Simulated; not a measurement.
# TiAl₃: a line through an energy map

How does the energy of TiAl₃ (I4/mmm, No. 139; 4 atoms in the cell) vary with c/a of the conventional cell, at volume per atom = 16.79 Å³?

Method: DFT PBE, scalar-relativistic, plane waves, PAW.

16 further runs of the same task are left out: 16 set aside as unsound or not needed. Runs told in other sessions of the task aren't counted.

### Step 1. The system as given

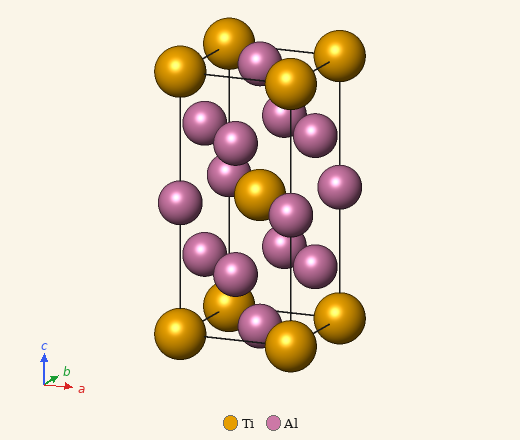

The starting structure, seen slightly off an axis (titanium amber, aluminium pink). Atoms on the faces are drawn again on the opposite ones. The cell drawn here is the conventional one.

As a file:

```
CELL_PARAMETERS angstrom
-1.92258 1.92258 4.31114
1.92258 -1.92258 4.31114
1.92258 1.92258 -4.31114
ATOMIC_POSITIONS crystal
Ti 0.00000 0.00000 0.00000
Al 0.50000 0.50000 0.00000
Al 0.75000 0.25000 0.50000
Al 0.25000 0.75000 0.50000
```

It goes back to an entry of the Materials Project, which need not be the stable form.

This cell was relaxed beforehand with the same method: volume 15.94 Å³/atom, gap on the mesh none (metal).

### Step 2. Plan of the line

The energy is mapped over volume and the cell's shape.

- volume per atom: 7 values from 13.39 to 18.48 Å³
- c/a of the conventional cell: 7 values from 2.070 to 2.429

Nothing else is relaxed (symmetry fixes all fractional coordinates). Energies count from the relaxed crystal. Points are written as (first, second).

### Step 3. The run at (16.79 Å³, 2.070)

The input, input.yaml:

```yaml
crystal:
  lattice:
    - [-2.0091466764, 2.0091466764, 4.1581299616]
    - [2.0091466764, -2.0091466764, 4.1581299616]
    - [2.0091466764, 2.0091466764, -4.1581299616]
  atoms:
    - { symbol: Ti, position: [0.0, 0.0, 0.0] }
    - { symbol: Al, position: [0.5, 0.5, 0.0] }
    - { symbol: Al, position: [0.75, 0.25, 0.5] }
    - { symbol: Al, position: [0.25, 0.75, 0.5] }
basis:
  ecutwfc: 520.0
kpoints:
  mp_grid: { grid: [16, 16, 16] }
hamiltonian:
  xc: pbe
  pseudopotentials: { kind: paw, paw: { folder: soft_1 } }
scf:
  occupations: { method: gaussian, width: 0.15 }
output:
  forces: true
  stress: true
  eigenvalues: true
```

Started as:

```
$ dft run input.yaml --threads 2 --pin off --max-ram 4096MiB --backend cpu --events-out ev --progress --plain --runs-dir out
```

Output:

```text
Warning: RAYON_NUM_THREADS=2 ignored (pool sized by the plan → 2); use --threads N
Engine: dft, aarch64-unknown-linux-gnu
Pseudopotentials: kind: paw
Pseudopotential: Ti, paw, valence charge 12, recommended cutoff 420 eV (normal), <dir>
Pseudopotential: Al, paw, valence charge 3, recommended cutoff 420 eV (normal), <dir>
Functional definition: PBE
  parameter kappa = 0.804
  parameter beta = 0.06672455060314922
  exchange = pbe_x(kappa = kappa, mu = beta*pi^2/3)
  correlation = pbe_c(beta = beta)
Crystal: 4 atoms, lattice volume = 67.140 Å³
Basis set: ecut = 520 eV, 1831 PW (Γ), exchange–correlation on 80×80×80 points (8 copies of the dense FFT grid, shifted against one another)
Bands: 15, of which v1, the nominal top of the filled ones, is band 11 counted from 1 (10 counted from 0)
Symmetry: 16 space group operations
Space group: I4/mmm (ITA 139), of the structure as read, at distance tolerance 4.1e-5 Å
k-points: 349 of 4096
Non-local potential: Ti, projectors of the file, l = 0: 3, l = 1: 2, l = 2: 3, l = 3: 1
Non-local potential: Al, projectors of the file, l = 0: 2, l = 1: 2, l = 2: 1
PAW form: soft (Blöchl's): semilocal exchange-correlation on the pseudo side does not see the compensation charge
PAW one-centre angular grid: Ti, 590 points (default); XC on 64 Gauss nodes
PAW one-centre angular grid: Al, 110 points (default); XC on 64 Gauss nodes
Initial density: superposition of atomic densities (chi_scale 0.1, normalization cell, long waves kept (reshape's long-wave potential 0.00 eV rms))
Initial wavefunctions: pseudopotential atomic-orbital guess
Functional: x = pbe(κ = 0.804, μ = 0.2195149727645171), c = pbe(β = 0.06672455060314922)
SCF iter   1: F=—  HF=-4113.829438 eV  |F-HF|=—  |Δ(HF+E_count)|=         —  Δρ=2.82e-2  dr2=5.97e-1  ethr=3.10e-3  ⟨swp⟩=5.2  Hψ=26666  notcnv=0
preconditioner: auto → Kerker (q_TF=auto, 2.248 Å⁻¹)  [metal: Δε(μ)=0.002 eV  Ē_g=5.208 eV  σ=0.150 eV  W_gap=0.01  n_scr=14 (ndim 8)  ℏωp=16.3 eV  f_vac=0.000  D(μ)=2.33/eV (n_scr^D=14)]
SCF iter   2: F=—  HF=-4113.705372 eV  |F-HF|=—  |Δ(HF+E_count)|=   1.24e-1  Δρ=1.77e-2  dr2=2.61e-1  ethr=2.84e-3  ⟨swp⟩=2.0  Hψ=9426  notcnv=0  defer=2
SCF iter   3: F=—  HF=-4113.588218 eV  |F-HF|=—  |Δ(HF+E_count)|=   1.17e-1  Δρ=2.00e-3  dr2=3.08e-3  ethr=1.24e-3  ⟨swp⟩=3.0  Hψ=8928  notcnv=0  defer=2
SCF iter   4: F=—  HF=-4113.586987 eV  |F-HF|=—  |Δ(HF+E_count)|=   1.23e-3  Δρ=4.03e-4  dr2=8.00e-5  ethr=1.47e-5  ⟨swp⟩=2.7  Hψ=8792  notcnv=0  defer=2
SCF iter   5: F=—  HF=-4113.586963 eV  |F-HF|=—  |Δ(HF+E_count)|=   2.39e-5  Δρ=8.35e-5  dr2=7.66e-6  ethr=3.81e-7  ⟨swp⟩=2.0  Hψ=7918  notcnv=0  defer=3
SCF iter   6: F=—  HF=-4113.586962 eV  |F-HF|=—  |Δ(HF+E_count)|=   1.12e-6  Δρ=2.31e-5  dr2=3.86e-7  ethr=3.65e-8  ⟨swp⟩=2.0  Hψ=6291  notcnv=0  defer=3
SCF iter   7: F=-4113.586962 eV  HF=-4113.586962 eV  |F-HF|=1.66e-8  |Δ(HF+E_count)|=   4.87e-8  Δρ=5.44e-6  dr2=2.25e-8  ethr=4.76e-10  ⟨swp⟩=4.5  Hψ=21532  notcnv=0
SCF 1 converged in 7 iterations: F = -4113.586962 eV  dr2 = 2.25e-8
SCF converged after 7 iterations
Free energy (F): -4113.586962 eV
Harris-Foulkes:  -4113.586962 eV  (|F-HF|=1.66e-8)
Internal energy: -4113.559584 eV  (E = F + TS)
E sigma→0 (E₀):  -4113.573273 eV
Entropy (-TS):   -0.027377 eV (-6.844 meV/atom)
Fermi energy:    8.927799 eV
--- Per-component energies (eV) ---
  E_band       = -167.050837
  E_kinetic    = 346.761227
  E_local      = -1273.140920  (includes V_loc(G=0)·N_el)
  E_nonlocal   = 91.117792
  E_hartree    = 542.257995
  E_xc         = -228.723345
  E_vxc        = -232.329991  (∫ρ·V_xc dr)
  E_paw        = -2450.443071  (= ΣΔE_a)
  E_vpaw       = -183.968777  (= ΣTr[D̂ρ^β])
  E_aug_tail   = -0.000024  (compensation charges beyond the density's cutoff)
  E_ewald      = -1141.389238
  E_smearing   = -0.027377  (= −TS)
  E_closure    = -0.000000  (closes the sum)
  Σ components = -4113.586962   (vs F -4113.586962, Δ=0.00e0)
--- Forces (eV/Å), atoms counted from 1 ---
  atom   1  Ti     0.00000000     0.00000000     0.00000000
  atom   2  Al     0.00000000     0.00000000     0.00000000
  atom   3  Al     0.00000000     0.00000000     0.00000000
  atom   4  Al    -0.00000000     0.00000000    -0.00000000
  max |Σ_I F_I| component: 1.91e-17 eV/Å
--- Stress (GPa, compression-positive) ---
       -8.586856       0.000000       0.000000
        0.000000      -8.586856      -0.000000
        0.000000      -0.000000       2.896118
  P = ⅓ Tr σ = -4.7592 GPa (-47.592 kbar)
--- Band table (eV; the first three rows and the last of 349) ---
  k-point 0: bands = ["-47.7408", "-24.0559", "-24.0559", "-23.9540", "-0.8624", "6.7035", "6.9414", "7.4909", "7.4957", "7.4957", "9.5695", "10.1640", "10.1640", "10.5346", "11.0404"]
  k-point 1: bands = ["-47.7407", "-24.0564", "-24.0564", "-23.9539", "-0.7889", "6.7593", "6.7648", "7.2408", "7.3915", "7.6582", "9.1492", "10.2655", "10.3320", "10.8184", "10.8613"]
  k-point 2: bands = ["-47.7406", "-24.0581", "-24.0577", "-23.9538", "-0.5697", "6.4599", "6.6905", "6.9102", "7.1522", "7.9089", "8.3988", "10.4831", "10.5015", "10.6150", "11.3492"]
  k-point 348: bands = ["-47.7407", "-24.0562", "-24.0562", "-23.9567", "0.9438", "1.6497", "6.6522", "7.5582", "7.5582", "8.6687", "9.5201", "9.5201", "9.7354", "11.8152", "12.9706"]
```

Run time: 26 s. Hardware: 2 threads of Arm Neoverse N1, shared host; peak memory 0.67 GiB.

On the map this point reads 48 meV/atom.

### Step 4. Point (16.79 Å³, 2.126)

Changes to input.yaml since step 3:

```diff
@@ -2,5 +2,5 @@
   lattice:
-    - [-2.0091466764, 2.0091466764, 4.1581299616]
-    - [2.0091466764, -2.0091466764, 4.1581299616]
-    - [2.0091466764, 2.0091466764, -4.1581299616]
+    - [-1.9913142015, 1.9913142015, 4.232936598]
+    - [1.9913142015, -1.9913142015, 4.232936598]
+    - [1.9913142015, 1.9913142015, -4.232936598]
   atoms:
@@ -23 +23,5 @@
   eigenvalues: true
+  write_density: true
+  write_potential: true
+  elf: true
+  volumetric_format: npy
```

Started as:

```
$ dft run input.yaml --threads 2 --pin off --max-ram 4096MiB --backend cpu --events-out ev --progress --plain --runs-dir out
```

Output:

```text
[... 32 lines left out ...]
SCF 1 converged in 7 iterations: F = -4113.659962 eV  dr2 = 2.08e-8
SCF converged after 7 iterations
Free energy (F): -4113.659962 eV
Harris-Foulkes:  -4113.659962 eV  (|F-HF|=1.53e-8)
Internal energy: -4113.635105 eV  (E = F + TS)
E sigma→0 (E₀):  -4113.647534 eV
Entropy (-TS):   -0.024857 eV (-6.214 meV/atom)
Fermi energy:    8.907650 eV
--- Per-component energies (eV) ---
  E_band       = -167.162877
  E_kinetic    = 346.628234
  E_local      = -1274.932559  (includes V_loc(G=0)·N_el)
  E_nonlocal   = 91.144246
  E_hartree    = 543.124745
  E_xc         = -228.711496
  E_vxc        = -232.312986  (∫ρ·V_xc dr)
  E_paw        = -2450.431722  (= ΣΔE_a)
  E_vpaw       = -183.933407  (= ΣTr[D̂ρ^β])
  E_aug_tail   = -0.000023  (compensation charges beyond the density's cutoff)
  E_ewald      = -1140.456529
  E_smearing   = -0.024857  (= −TS)
  E_closure    = 0.000000  (closes the sum)
  Σ components = -4113.659962   (vs F -4113.659962, Δ=0.00e0)
--- Forces (eV/Å), atoms counted from 1 ---
  atom   1  Ti     0.00000000     0.00000000    -0.00000000
  atom   2  Al     0.00000000     0.00000000    -0.00000000
  atom   3  Al     0.00000000     0.00000000     0.00000000
  atom   4  Al     0.00000000    -0.00000000     0.00000000
  max |Σ_I F_I| component: 1.73e-18 eV/Å
--- Stress (GPa, compression-positive) ---
       -7.582562       0.000000       0.000000
        0.000000      -7.582562      -0.000000
       -0.000000       0.000000       0.419377
  P = ⅓ Tr σ = -4.9152 GPa (-49.152 kbar)
--- Band table (eV; the first three rows and the last of 349) ---
  k-point 0: bands = ["-47.7427", "-24.0552", "-24.0552", "-23.9590", "-0.8644", "6.4906", "6.7353", "7.5300", "7.5682", "7.5682", "9.5982", "10.2673", "10.2673", "10.6521", "11.0576"]
  k-point 1: bands = ["-47.7426", "-24.0559", "-24.0558", "-23.9590", "-0.7896", "6.5494", "6.6268", "7.3085", "7.4317", "7.6502", "9.1969", "10.3641", "10.4162", "10.8798", "10.9303"]
  k-point 2: bands = ["-47.7425", "-24.0576", "-24.0573", "-23.9588", "-0.5664", "6.3903", "6.7109", "6.7477", "7.1938", "7.8023", "8.4533", "10.5700", "10.5774", "10.6487", "11.4221"]
  k-point 348: bands = ["-47.7426", "-24.0555", "-24.0555", "-23.9615", "0.8504", "1.6076", "6.7652", "7.6882", "7.6882", "8.6798", "9.5286", "9.5286", "9.7404", "11.8270", "13.0011"]
```

It took 33 s on 2 threads of Arm Neoverse N1, shared host; peak memory 0.66 GiB.

The maps below are laid out on this run's own conventional cell (a, b, c = 3.983, 3.983, 8.466 Å).

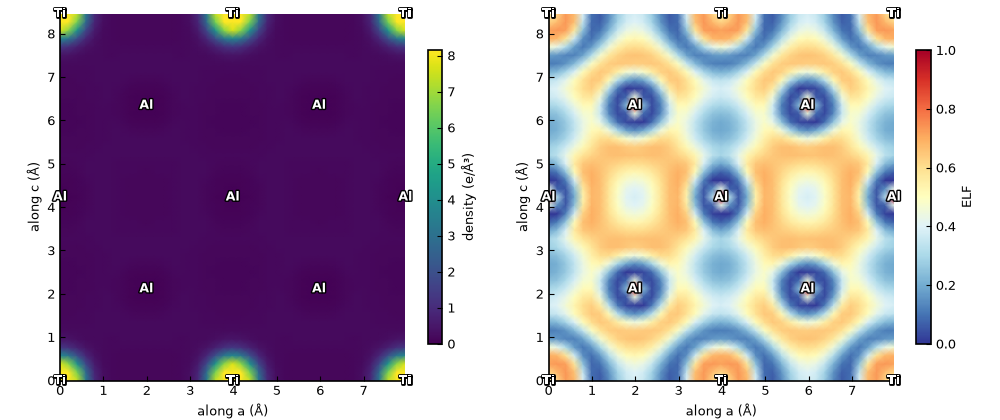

Density (left) and ELF (right) in a lattice plane of the grid's cell (edges 3.98 and 8.47 Å, at 0.000 of the third edge), which holds Ti and Al. Only atoms in the plane are labelled; the density scale stops at 8.15 e/Å³. Both are smooth fields of the valence electrons: close to the nuclei they are not physical.

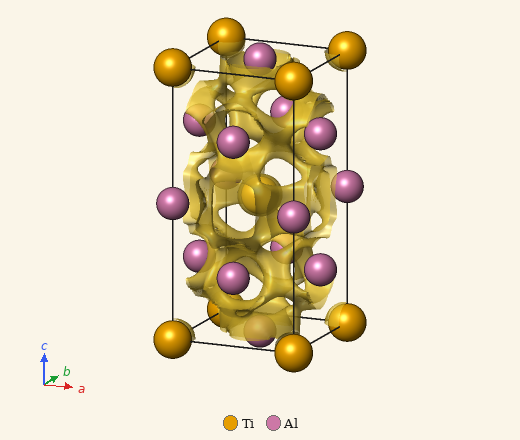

Surface of ELF = 0.64, drawn in one cell.

Outside the cores ELF peaks at 0.70 on the Al–Al line, 1.1 Å from Al.

That is 29 meV/atom from the zero.

### Step 5. Grid point (16.79 Å³, 2.183)

Changes to input.yaml since step 4:

```diff
@@ -2,5 +2,5 @@
   lattice:
-    - [-1.9913142015, 1.9913142015, 4.232936598]
-    - [1.9913142015, -1.9913142015, 4.232936598]
-    - [1.9913142015, 1.9913142015, -4.232936598]
+    - [-1.9736763675, 1.9736763675, 4.3089302455]
+    - [1.9736763675, -1.9736763675, 4.3089302455]
+    - [1.9736763675, 1.9736763675, -4.3089302455]
   atoms:
@@ -23,5 +23 @@
   eigenvalues: true
-  write_density: true
-  write_potential: true
-  elf: true
-  volumetric_format: npy
```

Started as:

```
$ dft run input.yaml --threads 2 --pin off --max-ram 4096MiB --backend cpu --events-out ev --progress --plain --runs-dir out
```

Output:

```text
Warning: RAYON_NUM_THREADS=2 ignored (pool sized by the plan → 2); use --threads N
[... 9 set-up lines as earlier in the session ...]
Crystal: 4 atoms, lattice volume = 67.140 Å³
Basis set: ecut = 520 eV, 1825 PW (Γ), exchange–correlation on 80×80×80 points (8 copies of the dense FFT grid, shifted against one another)
Bands: 15, of which v1, the nominal top of the filled ones, is band 11 counted from 1 (10 counted from 0)
[... 2 set-up lines as earlier in the session ...]
k-points: 349 of 4096
[... 8 set-up lines as earlier in the session ...]
SCF iter   1: F=—  HF=-4113.953207 eV  |F-HF|=—  |Δ(HF+E_count)|=         —  Δρ=2.80e-2  dr2=6.04e-1  ethr=3.10e-3  ⟨swp⟩=5.2  Hψ=26688  notcnv=0
preconditioner: auto → Kerker (q_TF=auto, 2.248 Å⁻¹)  [metal: Δε(μ)=0.007 eV  Ē_g=5.268 eV  σ=0.150 eV  W_gap=0.03  n_scr=10 (ndim 8)  ℏωp=16.3 eV  f_vac=0.000  D(μ)=1.94/eV (n_scr^D=14)]
SCF iter   2: F=—  HF=-4113.826761 eV  |F-HF|=—  |Δ(HF+E_count)|=   1.26e-1  Δρ=1.77e-2  dr2=2.67e-1  ethr=2.88e-3  ⟨swp⟩=2.0  Hψ=9441  notcnv=0  defer=2
SCF iter   3: F=—  HF=-4113.706779 eV  |F-HF|=—  |Δ(HF+E_count)|=   1.20e-1  Δρ=1.89e-3  dr2=2.64e-3  ethr=1.27e-3  ⟨swp⟩=2.9  Hψ=8905  notcnv=0  defer=3
SCF iter   4: F=—  HF=-4113.705763 eV  |F-HF|=—  |Δ(HF+E_count)|=   1.02e-3  Δρ=4.10e-4  dr2=8.17e-5  ethr=1.26e-5  ⟨swp⟩=2.7  Hψ=8805  notcnv=0  defer=3
SCF iter   5: F=—  HF=-4113.705739 eV  |F-HF|=—  |Δ(HF+E_count)|=   2.37e-5  Δρ=8.19e-5  dr2=7.52e-6  ethr=3.89e-7  ⟨swp⟩=2.0  Hψ=7755  notcnv=0  defer=7
SCF iter   6: F=—  HF=-4113.705738 eV  |F-HF|=—  |Δ(HF+E_count)|=   1.09e-6  Δρ=2.25e-5  dr2=3.82e-7  ethr=3.58e-8  ⟨swp⟩=2.0  Hψ=6266  notcnv=0  defer=7
SCF iter   7: F=-4113.705738 eV  HF=-4113.705738 eV  |F-HF|=1.71e-8  |Δ(HF+E_count)|=   4.74e-8  Δρ=5.31e-6  dr2=2.21e-8  ethr=4.76e-10  ⟨swp⟩=4.8  Hψ=21889  notcnv=0
SCF 1 converged in 7 iterations: F = -4113.705738 eV  dr2 = 2.21e-8
SCF converged after 7 iterations
Free energy (F): -4113.705738 eV
Harris-Foulkes:  -4113.705738 eV  (|F-HF|=1.71e-8)
Internal energy: -4113.683098 eV  (E = F + TS)
E sigma→0 (E₀):  -4113.694418 eV
Entropy (-TS):   -0.022640 eV (-5.660 meV/atom)
Fermi energy:    8.894308 eV
--- Per-component energies (eV) ---
  E_band       = -167.239949
  E_kinetic    = 346.534502
  E_local      = -1277.086165  (includes V_loc(G=0)·N_el)
  E_nonlocal   = 91.193243
  E_hartree    = 544.170731
  E_xc         = -228.703607
  E_vxc        = -232.300330  (∫ρ·V_xc dr)
  E_paw        = -2450.432561  (= ΣΔE_a)
  E_vpaw       = -183.916486  (= ΣTr[D̂ρ^β])
  E_aug_tail   = -0.000023  (compensation charges beyond the density's cutoff)
  E_ewald      = -1139.359217
  E_smearing   = -0.022640  (= −TS)
  E_closure    = 0.000000  (closes the sum)
  Σ components = -4113.705738   (vs F -4113.705738, Δ=0.00e0)
--- Forces (eV/Å), atoms counted from 1 ---
  atom   1  Ti     0.00000000     0.00000000     0.00000000
  atom   2  Al     0.00000000     0.00000000     0.00000000
  atom   3  Al     0.00000000    -0.00000000     0.00000000
  atom   4  Al    -0.00000000     0.00000000    -0.00000000
  max |Σ_I F_I| component: 8.67e-18 eV/Å
--- Stress (GPa, compression-positive) ---
       -6.392845       0.000000       0.000000
        0.000000      -6.392845      -0.000000
        0.000000      -0.000000      -2.162121
  P = ⅓ Tr σ = -4.9826 GPa (-49.826 kbar)
--- Band table (eV; the first three rows and the last of 349) ---
  k-point 0: bands = ["-47.7420", "-24.0512", "-24.0512", "-23.9639", "-0.8670", "6.2768", "6.5379", "7.5694", "7.6450", "7.6450", "9.6271", "10.3778", "10.3778", "10.7766", "11.0789"]
  k-point 1: bands = ["-47.7419", "-24.0519", "-24.0518", "-23.9638", "-0.7908", "6.3387", "6.4735", "7.3806", "7.4726", "7.6702", "9.2446", "10.4692", "10.5067", "10.9006", "11.0459"]
  k-point 2: bands = ["-47.7418", "-24.0539", "-24.0535", "-23.9635", "-0.5636", "6.3058", "6.5108", "6.8094", "7.2372", "7.7239", "8.5087", "10.6564", "10.6618", "10.6829", "11.4874"]
  k-point 348: bands = ["-47.7420", "-24.0514", "-24.0514", "-23.9660", "0.7581", "1.5689", "6.8752", "7.8197", "7.8197", "8.6820", "9.5416", "9.5416", "9.7483", "11.8301", "13.0343"]
```

Wall time 28 s (2 threads of Arm Neoverse N1, shared host); peak memory 0.67 GiB.

That is 18 meV/atom from the zero.

### Step 6. The run at (16.79 Å³, 2.303)

Changes to input.yaml since step 5:

```diff
@@ -2,5 +2,5 @@
   lattice:
-    - [-1.9736763675, 1.9736763675, 4.3089302455]
-    - [1.9736763675, -1.9736763675, 4.3089302455]
-    - [1.9736763675, 1.9736763675, -4.3089302455]
+    - [-1.9388141623, 1.9388141623, 4.4652828972]
+    - [1.9388141623, -1.9388141623, 4.4652828972]
+    - [1.9388141623, 1.9388141623, -4.4652828972]
   atoms:
```

Started as:

```
$ dft run input.yaml --threads 2 --pin off --max-ram 4096MiB --backend cpu --events-out ev --progress --plain --runs-dir out
```

Output:

```text
[... 32 lines left out ...]
SCF 1 converged in 7 iterations: F = -4113.708134 eV  dr2 = 1.44e-8
SCF converged after 7 iterations
Free energy (F): -4113.708134 eV
Harris-Foulkes:  -4113.708134 eV  (|F-HF|=1.16e-8)
Internal energy: -4113.689277 eV  (E = F + TS)
E sigma→0 (E₀):  -4113.698706 eV
Entropy (-TS):   -0.018856 eV (-4.714 meV/atom)
Fermi energy:    8.882938 eV
--- Per-component energies (eV) ---
  E_band       = -167.321667
  E_kinetic    = 346.480242
  E_local      = -1282.633012  (includes V_loc(G=0)·N_el)
  E_nonlocal   = 91.367083
  E_hartree    = 546.852828
  E_xc         = -228.705170
  E_vxc        = -232.294942  (∫ρ·V_xc dr)
  E_paw        = -2450.474955  (= ΣΔE_a)
  E_vpaw       = -183.941968  (= ΣTr[D̂ρ^β])
  E_aug_tail   = -0.000021  (compensation charges beyond the density's cutoff)
  E_ewald      = -1136.576272
  E_smearing   = -0.018856  (= −TS)
  E_closure    = 0.000000  (closes the sum)
  Σ components = -4113.708134   (vs F -4113.708134, Δ=0.00e0)
--- Forces (eV/Å), atoms counted from 1 ---
  atom   1  Ti    -0.00000000     0.00000000     0.00000000
  atom   2  Al     0.00000000     0.00000000     0.00000000
  atom   3  Al     0.00000000     0.00000000     0.00000000
  atom   4  Al     0.00000000    -0.00000000     0.00000000
  max |Σ_I F_I| component: 5.20e-18 eV/Å
--- Stress (GPa, compression-positive) ---
       -3.434734       0.000000      -0.000000
        0.000000      -3.434734      -0.000000
        0.000000      -0.000000      -7.485797
  P = ⅓ Tr σ = -4.7851 GPa (-47.851 kbar)
--- Band table (eV; the first three rows and the last of 349) ---
  k-point 0: bands = ["-47.7362", "-24.0353", "-24.0353", "-23.9777", "-0.8745", "5.8459", "6.1695", "7.6476", "7.8102", "7.8102", "9.6848", "10.6215", "10.6215", "11.0481", "11.1290"]
  k-point 1: bands = ["-47.7361", "-24.0362", "-24.0361", "-23.9776", "-0.7955", "5.9141", "6.1551", "7.5370", "7.5553", "7.7584", "9.3388", "10.6996", "10.7081", "10.9434", "11.2817"]
  k-point 2: bands = ["-47.7359", "-24.0386", "-24.0381", "-23.9773", "-0.5601", "6.1012", "6.1067", "6.9459", "7.3280", "7.6392", "8.6216", "10.7471", "10.8246", "10.8602", "11.5833"]
  k-point 348: bands = ["-47.7362", "-24.0355", "-24.0355", "-23.9795", "0.5747", "1.5020", "7.0851", "8.0875", "8.0875", "8.6545", "9.5784", "9.5784", "9.7711", "11.8061", "13.1102"]
```

Run time: 25 s. Hardware: 2 threads of Arm Neoverse N1, shared host; peak memory 0.67 GiB.

Energy on the map's scale: 17 meV/atom.

(Continued in part 2 of 2.)
